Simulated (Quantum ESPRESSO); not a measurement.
# Magnetic state of TbGa3 from several starts

Aim: find out which collinear order of TbGa3 costs least.

Program: Quantum ESPRESSO 7.5. Level of theory: PBE; plane waves with SSSP 1.3 efficiency PBE potentials, no spin-orbit coupling. Results are calculated unless marked as measured.

### 1. The starting structure

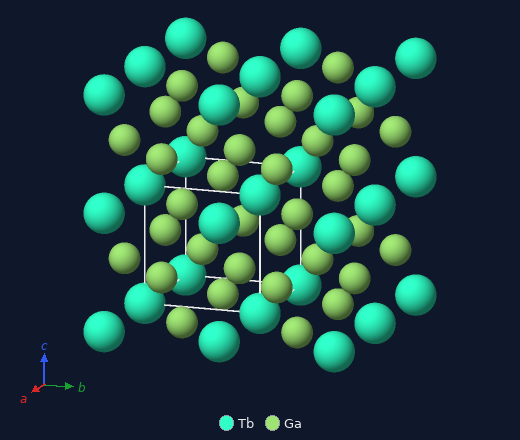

The cell as given, slightly off an axis (terbium teal, gallium green). 2×2×2 cells are drawn. Some periodic images of atoms are drawn too.

The cell comes from the Crystallography Open Database.

The settings of this session are cheaper than careful work needs (see the inputs), so it shows what such settings give, not the properties of the crystal.

### 2. Start 1: ferro +

The signs are those of the starting moments on the seeded atoms, the atoms that are given a moment.

ASE passes magmoms on as starting_magnetization. pw.x reads values of 1 or more as Bohr magnetons; where all are smaller, it reads them as fractions of the valence charge.

Contents of pw.py:

```python
from ase import Atoms
from ase.calculators.espresso import Espresso, EspressoProfile

atoms = Atoms(['Tb', 'Ga', 'Ga', 'Ga'],
    cell=[[4.285, 0.0, 0.0],
         [0.0, 4.285, 0.0],
         [0.0, 0.0, 4.285]],
    scaled_positions=[[0.0, 0.0, 0.0],
         [0.0, 0.5, 0.5],
         [0.5, 0.0, 0.5],
         [0.5, 0.5, 0.0]],
    pbc=True,
    magmoms=[6.0, 0.0, 0.0, 0.0])
input_data = {
    'control': {'calculation': 'scf', 'prefix': 'pwscf', 'outdir': './tmp', 'disk_io': 'nowf', 'tprnfor': True, 'tstress': True},
    'system': {'ecutwfc': 70.0, 'ecutrho': 560.0, 'nbnd': 41, 'occupations': 'smearing', 'smearing': 'fd', 'degauss': 0.00734986, 'nspin': 2},
    'electrons': {'conv_thr': 8e-09, 'electron_maxstep': 150, 'mixing_beta': 0.3},
}
atoms.calc = Espresso(
    profile=EspressoProfile(command='mpirun -n 2 pw.x -nk 2', pseudo_dir='pseudo'),
    pseudopotentials={'Ga': 'Ga.pbe-dn-kjpaw_psl.1.0.0.UPF', 'Tb': 'Tb.paw.z_19.atompaw.wentzcovitch.v1.2.upf'},
    input_data=input_data,
    kpts=(4, 4, 4),
    koffset=(0, 0, 0))
atoms.get_potential_energy()
energy = atoms.calc.results['free_energy']
print(f'free energy: {energy:.6f} eV')
print('site moments (muB):', atoms.get_magnetic_moments().round(3))
```

The run is started by

```
$ OMP_NUM_THREADS=1 python3 pw.py > pw.log
```

The log of the run:

```text
free energy: -21262.104804 eV
site moments (muB): [ 5.849 -0.028 -0.028 -0.028]

--- espresso.pwo ---
Program PWSCF v.7.5 starts

Warning: card &CELL ignored
Warning: card &FCP ignored
Warning: card &RISM ignored

     file Tb.paw.z_19.atompaw.wentzcovitch.v1.2.upf: wavefunction(s)  6S 0P 5D 0D 4F 0F renormalized
     file Ga.pbe-dn-kjpaw_psl.1.0.0.UPF: wavefunction(s)  4S renormalized
     Message from routine setup:
     using ibrav=0 with symmetry is DISCOURAGED, use correct ibrav instead

     K-points division:     npool     =       2
     Subspace diagonalization in iterative solution of the eigenvalue problem:

     G-vector sticks info
     --------------------
     sticks:   dense  smooth     PW     G-vecs:    dense   smooth      PW
     Sum        2933    1465    421               119009    42115    6619

     Using Slab Decomposition

     bravais-lattice index     =            0
     lattice parameter (alat)  =       8.0975  a.u.
     unit-cell volume          =     530.9444 (a.u.)^3
     number of atoms/cell      =            4
     number of atomic types    =            2
     number of electrons       =        58.00
     number of Kohn-Sham states=           41
     kinetic-energy cutoff     =      70.0000  Ry
     charge density cutoff     =     560.0000  Ry
     scf convergence threshold =      8.0E-09
     mixing beta               =       0.3000
     number of iterations used =            8  plain     mixing
     Exchange-correlation= SLA  PW   PBX  PBC
                           (   1   4   3   4   0   0   0)

     celldm(1)=   8.097476  celldm(2)=   0.000000  celldm(3)=   0.000000
     celldm(4)=   0.000000  celldm(5)=   0.000000  celldm(6)=   0.000000

     crystal axes: (cart. coord. in units of alat)
               a(1) = (   1.000000   0.000000   0.000000 )
               a(2) = (   0.000000   1.000000   0.000000 )
               a(3) = (   0.000000   0.000000   1.000000 )

     reciprocal axes: (cart. coord. in units 2 pi/alat)
               b(1) = (  1.000000  0.000000  0.000000 )
               b(2) = (  0.000000  1.000000  0.000000 )
               b(3) = (  0.000000  0.000000  1.000000 )

     PseudoPot. # 1 for Tb read from file:
     Tb.paw.z_19.atompaw.wentzcovitch.v1.2.upf
     Pseudo is Projector augmented-wave + core cor, Zval = 19.0
     Generated using ATOMPAW code
     Shape of augmentation charge: BESSEL
     Using radial grid of 1111 points,  8 beta functions with:
                l(1) =   0
                l(2) =   0
                l(3) =   1
                l(4) =   1
                l(5) =   2
                l(6) =   2
                l(7) =   3
                l(8) =   3
     Q(r) pseudized with 0 coefficients

     PseudoPot. # 2 for Ga read from file:
     Ga.pbe-dn-kjpaw_psl.1.0.0.UPF
     Pseudo is Projector augmented-wave + core cor, Zval = 13.0
     Generated using "atomic" code by A. Dal Corso  v.5.1
     Shape of augmentation charge: PSQ
     Using radial grid of 1205 points,  6 beta functions with:
                l(1) =   0
                l(2) =   0
                l(3) =   1
                l(4) =   1
                l(5) =   2
                l(6) =   2
     Q(r) pseudized with 0 coefficients

     atomic species   valence    mass     pseudopotential
     Tb               19.00   158.92535     Tb( 1.00)
     Ga               13.00    69.72300     Ga( 1.00)

     Starting magnetic structure
     atomic species   magnetization
     Tb              0.316
     Ga              0.000

     48 Sym. Ops., with inversion, found

   Cartesian axes

     site n.     atom                  positions (alat units)
         1        Tb     tau(   1) = (   0.0000000   0.0000000   0.0000000  )
         2        Ga     tau(   2) = (   0.0000000   0.5000000   0.5000000  )
         3        Ga     tau(   3) = (   0.5000000   0.0000000   0.5000000  )
         4        Ga     tau(   4) = (   0.5000000   0.5000000   0.0000000  )

     number of k points=    10  Fermi-Dirac smearing, width (Ry)=  0.0073
                       cart. coord. in units 2pi/alat
        k(    1) = (   0.0000000   0.0000000   0.0000000), wk =   0.0156250
        k(    2) = (   0.0000000   0.0000000   0.2500000), wk =   0.0937500
        k(    3) = (   0.0000000   0.0000000  -0.5000000), wk =   0.0468750
        k(    4) = (   0.0000000   0.2500000   0.2500000), wk =   0.1875000
        k(    5) = (   0.0000000   0.2500000  -0.5000000), wk =   0.1875000
        [... 5 further k-points ...]

     Dense  grid:   119009 G-vectors     FFT dimensions: (  64,  64,  64)

     Smooth grid:    42115 G-vectors     FFT dimensions: (  45,  45,  45)

     Generating pointlists ...
     new r_m :   0.2917 (alat units)  2.3619 (a.u.) for type    1
     new r_m :   0.2917 (alat units)  2.3619 (a.u.) for type    2

     Initial potential from superposition of free atoms

     starting charge      57.9867, renormalised to      58.0000
     Starting wfcs are   59 randomized atomic wfcs
     Checking if some PAW data can be deallocated...

     Self-consistent Calculation

     iteration #  1     ecut=    70.00 Ry     beta= 0.30
     Davidson diagonalization with overlap
     ethr =  1.00E-02,  avg # of iterations =  3.4

     total energy              =   -1558.83861780 Ry
     estimated scf accuracy    <       5.89782502 Ry

     total magnetization       =     3.37 Bohr mag/cell
     absolute magnetization    =     3.38 Bohr mag/cell

     iteration #  2     ecut=    70.00 Ry     beta= 0.30
     Davidson diagonalization with overlap
     ethr =  1.00E-02,  avg # of iterations =  5.5

     total energy              =   -1561.38699922 Ry
     estimated scf accuracy    <      58.95147228 Ry

     total magnetization       =     0.65 Bohr mag/cell
     absolute magnetization    =     0.67 Bohr mag/cell

     iteration #  3     ecut=    70.00 Ry     beta= 0.30
     Davidson diagonalization with overlap
     ethr =  1.00E-02,  avg # of iterations =  3.5

     total energy              =   -1562.62992517 Ry
     estimated scf accuracy    <       3.98590272 Ry

     total magnetization       =     6.33 Bohr mag/cell
     absolute magnetization    =     6.42 Bohr mag/cell

     [... further iterations left out ...]

     iteration # 30     ecut=    70.00 Ry     beta= 0.30
     Davidson diagonalization with overlap
     ethr =  3.55E-10,  avg # of iterations =  2.5

     total energy              =   -1562.73601580 Ry
     estimated scf accuracy    <       0.00000001 Ry

     total magnetization       =     5.75 Bohr mag/cell
     absolute magnetization    =     5.99 Bohr mag/cell

     iteration # 31     ecut=    70.00 Ry     beta= 0.30
     Davidson diagonalization with overlap
     ethr =  2.09E-11,  avg # of iterations =  9.7

     total energy              =   -1562.73601583 Ry
     estimated scf accuracy    <       0.00000003 Ry

     total magnetization       =     5.75 Bohr mag/cell
     absolute magnetization    =     5.99 Bohr mag/cell

     iteration # 32     ecut=    70.00 Ry     beta= 0.30
     Davidson diagonalization with overlap
     ethr =  2.09E-11,  avg # of iterations =  3.6

     total energy              =   -1562.73601583 Ry
     estimated scf accuracy    <          8.1E-09 Ry

     total magnetization       =     5.75 Bohr mag/cell
     absolute magnetization    =     5.99 Bohr mag/cell

     iteration # 33     ecut=    70.00 Ry     beta= 0.30
     Davidson diagonalization with overlap
     ethr =  1.40E-11,  avg # of iterations =  1.6

     Magnetic moment per site  (integrated on atomic sphere of radius R)
     atom   1 (R=0.292)  charge= 16.7998  magn=  5.8492
     atom   2 (R=0.292)  charge= 12.0614  magn= -0.0277
     atom   3 (R=0.292)  charge= 12.0614  magn= -0.0277
     atom   4 (R=0.292)  charge= 12.0614  magn= -0.0277

     End of self-consistent calculation

     [... lines left out ...]
     the Fermi energy is    12.2001 ev

!    total energy              =   -1562.73601583 Ry
     total all-electron energy =    -12393.229997 Ry
     estimated scf accuracy    <          1.4E-09 Ry
     smearing contrib. (-TS)   =      -0.01519092 Ry
     internal energy E=F+TS    =   -1562.72082490 Ry

     The total energy is F=E-TS. E is the sum of the following terms:
     one-electron contribution =    -377.55480978 Ry
     hartree contribution      =     245.87317340 Ry
     xc contribution           =    -140.31118786 Ry
     ewald contribution        =    -483.69982698 Ry
     one-center paw contrib.   =    -807.02817370 Ry

     total magnetization       =     5.75 Bohr mag/cell
     absolute magnetization    =     5.99 Bohr mag/cell

     convergence has been achieved in  33 iterations

     Forces acting on atoms (cartesian axes, Ry/au):

     atom    1 type  1   force =     0.00000000    0.00000000    0.00000000
     atom    2 type  2   force =     0.00000000    0.00000000    0.00000000
     atom    3 type  2   force =     0.00000000    0.00000000    0.00000000
     atom    4 type  2   force =     0.00000000    0.00000000    0.00000000

     Total force =     0.000000     Total SCF correction =     0.000000

     Computing stress (Cartesian axis) and pressure

          total   stress  (Ry/bohr**3)                   (kbar)     P=       -0.05
  -0.00000032   0.00000000   0.00000000           -0.05        0.00        0.00
   0.00000000  -0.00000032   0.00000000            0.00       -0.05        0.00
   0.00000000   0.00000000  -0.00000032            0.00        0.00       -0.05

=------------------------------------------------------------------------------=
   JOB DONE.
=------------------------------------------------------------------------------=
```

It took 4.9 min on 2 MPI ranks of Arm Neoverse V1, shared host; peak memory 1.4 GiB.

Spin moment in the atom's sphere by atom:

| atom | spin moment in the atom's sphere (μB) |
| --- | --- |
| Tb1 | 5.85 |
| Ga2 | -0.03 |
| Ga3 | -0.03 |
| Ga4 | -0.03 |

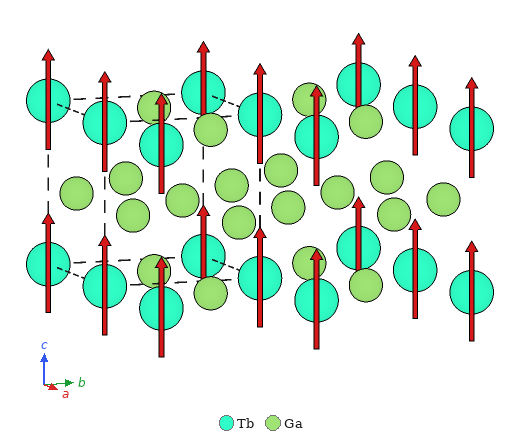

Spin moment in the atom's sphere as arrows, the longest 5.85 μB. Up and down stand for the sign. Arrows give size and sign along the axis of quantisation, drawn up and down the page. 2×2×1 cells are drawn. Some periodic images of atoms are drawn too.

This step gave:

```
smearing term TS       : 0.2067 eV
pressure               : -0.0047 GPa
magnetization          : 5.754 μB
absolute magnetization : 5.993 μB
final state            : ferromagnetic
```

### 3. Run 2, typed as antiferro q=(0,1/2,1/2) +−

This order needs a doubled cell of 8 atoms. The wavevector q is in fractions of the reciprocal vectors of the crystal's primitive cell, as the cells of these inputs are built from it; moments change sign between cells as cos(2π q·R).

Contents of pw.py:

```python
from ase import Atoms
from ase.calculators.espresso import Espresso, EspressoProfile

atoms = Atoms(['Tb', 'Tb', 'Ga', 'Ga', 'Ga', 'Ga', 'Ga', 'Ga'],
    cell=[[4.285, 0.0, 0.0],
         [0.0, 8.57, 0.0],
         [0.0, 4.285, 4.285]],
    scaled_positions=[[0.0, 0.0, 0.0],
         [0.0, 0.5, 0.0],
         [0.0, 0.0, 0.5],
         [0.0, 0.5, 0.5],
         [0.5, 0.75, 0.5],
         [0.5, 0.25, 0.5],
         [0.5, 0.25, 0.0],
         [0.5, 0.75, 0.0]],
    pbc=True,
    magmoms=[6.0, -6.0, 0.0, 0.0, 0.0, 0.0, 0.0, 0.0])
input_data = {
    'control': {'calculation': 'scf', 'prefix': 'pwscf', 'outdir': './tmp', 'disk_io': 'nowf', 'tprnfor': True, 'tstress': True},
    'system': {'ecutwfc': 70.0, 'ecutrho': 560.0, 'nbnd': 72, 'occupations': 'smearing', 'smearing': 'fd', 'degauss': 0.00734986, 'nspin': 2},
    'electrons': {'conv_thr': 1.6e-08, 'electron_maxstep': 150, 'mixing_beta': 0.3},
}
atoms.calc = Espresso(
    profile=EspressoProfile(command='mpirun -n 2 pw.x -nk 2', pseudo_dir='pseudo'),
    pseudopotentials={'Ga': 'Ga.pbe-dn-kjpaw_psl.1.0.0.UPF', 'Tb': 'Tb.paw.z_19.atompaw.wentzcovitch.v1.2.upf'},
    input_data=input_data,
    kpts=(4, 2, 4),
    koffset=(0, 0, 0))
atoms.get_potential_energy()
energy = atoms.calc.results['free_energy']
print(f'free energy: {energy:.6f} eV')
print('site moments (muB):', atoms.get_magnetic_moments().round(3))
```

Contents of espresso.pwi:

```
&CONTROL
   calculation      = 'scf'
   tstress          = .true.
   tprnfor          = .true.
   outdir           = './tmp'
   prefix           = 'pwscf'
   disk_io          = 'nowf'
   pseudo_dir       = 'pseudo'
/
&SYSTEM
   nbnd             = 72
   ecutwfc          = 70.0
   ecutrho          = 560.0
   occupations      = 'smearing'
   degauss          = 0.00734986
   smearing         = 'fd'
   nspin            = 2
   starting_magnetization(1) = 6.0
   starting_magnetization(2) = -6.0
   starting_magnetization(3) = 0.0
   ntyp             = 3
   nat              = 8
   ibrav            = 0
/
&ELECTRONS
   electron_maxstep = 150
   conv_thr         = 1.6e-08
   mixing_beta      = 0.3
/
&IONS
/
&CELL
/
&FCP
/
&RISM
/
ATOMIC_SPECIES
Tb  158.92535 Tb.paw.z_19.atompaw.wentzcovitch.v1.2.upf
Tb1 158.92535 Tb.paw.z_19.atompaw.wentzcovitch.v1.2.upf
Ga  69.723 Ga.pbe-dn-kjpaw_psl.1.0.0.UPF

K_POINTS automatic
4 2 4  0 0 0

CELL_PARAMETERS angstrom
4.28500000000000 0.00000000000000 0.00000000000000
0.00000000000000 8.57000000000000 0.00000000000000
0.00000000000000 4.28500000000000 4.28500000000000

ATOMIC_POSITIONS angstrom
Tb  0.0000000000 0.0000000000 0.0000000000  
Tb1 0.0000000000 4.2850000000 0.0000000000  
Ga  0.0000000000 2.1425000000 2.1425000000  
Ga  0.0000000000 6.4275000000 2.1425000000  
Ga  2.1425000000 8.5700000000 2.1425000000  
Ga  2.1425000000 4.2850000000 2.1425000000  
Ga  2.1425000000 2.1425000000 0.0000000000  
Ga  2.1425000000 6.4275000000 0.0000000000
```

The run is started by

```
$ OMP_NUM_THREADS=1 python3 pw.py > pw.log
```

The log of the run:

```text
     [... lines left out ...]
--- espresso.pwo ---
Program PWSCF v.7.5 starts
     [... lines left out ...]
     number of atoms/cell      =            8
     [... lines left out ...]
     number of electrons       =       116.00
     number of Kohn-Sham states=           72
     kinetic-energy cutoff     =      70.0000  Ry
     charge density cutoff     =     560.0000  Ry
     scf convergence threshold =      1.6E-08
     [... lines left out ...]
     16 Sym. Ops., with inversion, found
     [... lines left out ...]
     number of k points=    12  Fermi-Dirac smearing, width (Ry)=  0.0073
     [... lines left out ...]
     iteration # 48     ecut=    70.00 Ry     beta= 0.30
     [... lines left out ...]
[key lines of the parts left out:]
total energy              =   -3125.43162017 Ry
total magnetization       =     2.10 Bohr mag/cell
```

Wall time 27 min (2 MPI ranks); peak memory 2.9 GiB.

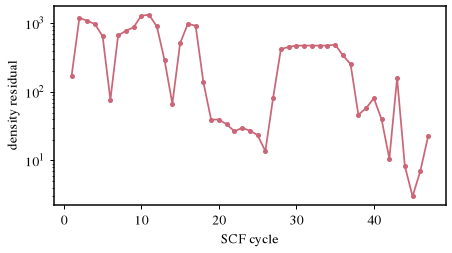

Residual by cycle in this run.

The run was cut off at its time limit.

After 47 cycles the residual stands at 22.

### 4. Run 3 (antiferro q=(1/2,1/2,1/2) +−)

The cell is doubled to 8 atoms to hold this order.

pw.py: that of step 3 with these lines changed.

```diff
@@ -4,13 +4,13 @@
 atoms = Atoms(['Tb', 'Tb', 'Ga', 'Ga', 'Ga', 'Ga', 'Ga', 'Ga'],
-    cell=[[4.285, 0.0, 0.0],
-         [0.0, 8.57, 0.0],
-         [0.0, 4.285, 4.285]],
+    cell=[[8.57, 0.0, 0.0],
+         [4.285, 4.285, 0.0],
+         [4.285, 0.0, 4.285]],
     scaled_positions=[[0.0, 0.0, 0.0],
+         [0.5, 0.0, 0.0],
+         [0.5, 0.5, 0.5],
+         [0.0, 0.5, 0.5],
+         [0.0, 0.0, 0.5],
+         [0.5, 0.0, 0.5],
          [0.0, 0.5, 0.0],
-         [0.0, 0.0, 0.5],
-         [0.0, 0.5, 0.5],
-         [0.5, 0.75, 0.5],
-         [0.5, 0.25, 0.5],
-         [0.5, 0.25, 0.0],
-         [0.5, 0.75, 0.0]],
+         [0.5, 0.5, 0.0]],
     pbc=True,
@@ -26,3 +26,3 @@
     input_data=input_data,
-    kpts=(4, 2, 4),
+    kpts=(2, 4, 4),
     koffset=(0, 0, 0))
```

The run is started by

```
$ OMP_NUM_THREADS=1 python3 pw.py > pw.log
```

The log of the run:

```text
     [... lines left out ...]
--- espresso.pwo ---
Program PWSCF v.7.5 starts
     [... lines left out ...]
     number of atoms/cell      =            8
     [... lines left out ...]
     number of electrons       =       116.00
     number of Kohn-Sham states=           72
     kinetic-energy cutoff     =      70.0000  Ry
     charge density cutoff     =     560.0000  Ry
     scf convergence threshold =      1.6E-08
     [... lines left out ...]
     48 Sym. Ops., with inversion, found
     [... lines left out ...]
     number of k points=     6  Fermi-Dirac smearing, width (Ry)=  0.0073
     [... lines left out ...]
     iteration # 55     ecut=    70.00 Ry     beta= 0.30
     [... lines left out ...]
[key lines of the parts left out:]
total energy              =   -3175.08008545 Ry
total magnetization       =    -6.83 Bohr mag/cell
```

It took 23 min on 2 MPI ranks; peak memory 2.8 GiB.

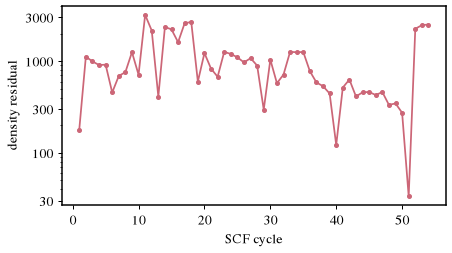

Residual by cycle in this run.

The run was cut off at its time limit.

After 54 cycles the residual stands at 2510.

### 5. Run 4 (antiferro q=(0,0,1/2) +−)

This order needs a doubled cell of 8 atoms.

pw.py: that of step 4 with these lines changed.

```diff
@@ -4,13 +4,13 @@
 atoms = Atoms(['Tb', 'Tb', 'Ga', 'Ga', 'Ga', 'Ga', 'Ga', 'Ga'],
-    cell=[[8.57, 0.0, 0.0],
-         [4.285, 4.285, 0.0],
-         [4.285, 0.0, 4.285]],
+    cell=[[4.285, 0.0, 0.0],
+         [0.0, 4.285, 0.0],
+         [0.0, 0.0, 8.57]],
     scaled_positions=[[0.0, 0.0, 0.0],
-         [0.5, 0.0, 0.0],
-         [0.5, 0.5, 0.5],
-         [0.0, 0.5, 0.5],
          [0.0, 0.0, 0.5],
-         [0.5, 0.0, 0.5],
-         [0.0, 0.5, 0.0],
-         [0.5, 0.5, 0.0]],
+         [0.0, 0.5, 0.25],
+         [0.0, 0.5, 0.75],
+         [0.5, 0.0, 0.25],
+         [0.5, 0.0, 0.75],
+         [0.5, 0.5, 0.0],
+         [0.5, 0.5, 0.5]],
     pbc=True,
@@ -26,3 +26,3 @@
     input_data=input_data,
-    kpts=(2, 4, 4),
+    kpts=(4, 4, 2),
     koffset=(0, 0, 0))
```

The run is started by

```
$ OMP_NUM_THREADS=1 python3 pw.py > pw.log
```

The log of the run:

```text
     [... lines left out ...]
--- espresso.pwo ---
Program PWSCF v.7.5 starts
     [... lines left out ...]
     number of atoms/cell      =            8
     [... lines left out ...]
     number of electrons       =       116.00
     number of Kohn-Sham states=           72
     kinetic-energy cutoff     =      70.0000  Ry
     charge density cutoff     =     560.0000  Ry
     scf convergence threshold =      1.6E-08
     [... lines left out ...]
     16 Sym. Ops., with inversion, found
     [... lines left out ...]
     number of k points=    12  Fermi-Dirac smearing, width (Ry)=  0.0073
     [... lines left out ...]
     iteration # 31     ecut=    70.00 Ry     beta= 0.30
     [... lines left out ...]
[key lines of the parts left out:]
total energy              =   -3125.51522345 Ry
total magnetization       =    -2.58 Bohr mag/cell
```

Wall time 16 min (2 MPI ranks); peak memory 2.9 GiB.

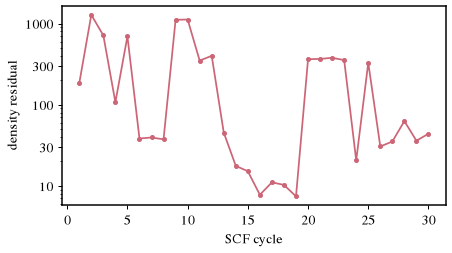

Residual by cycle in this run.

The run was cut off at its time limit.

After 30 cycles the residual stands at 44.

### 6. Outcome

| Item | Value |
| --- | --- |
| state of the parallel start | ferromagnetic (from ferro +) |
| largest site moment | 5.85 μB |

What this shows: No opposed start converged, so the orders are not ranked. Open 4f shells have many stationary orbital fillings, so the state need not be the lowest, and spin-only moments miss the orbital part. Without a U the 4f states are treated as itinerant, which they seldom are. Energies are free energies at an electronic temperature of 1160 K, which lowers moments and differences where the moments are itinerant.

[Logs and program files are shortened in this print: banners, set-up blocks, solver, clock and traceback lines can be left out without a mark of their own.]

[Logs are printed without paths, hosts, clocks, repeated set-up lines and the standing remarks that a program may print on its own settings, such as how far it seeks lower states.]

[Hosts, paths, dates, database ids (printed as entryN), source tags and the programs' standing remarks are cut or masked in the printed files.]

[Where a cell is said to come from a database of computed structures, the database is the Materials Project.]
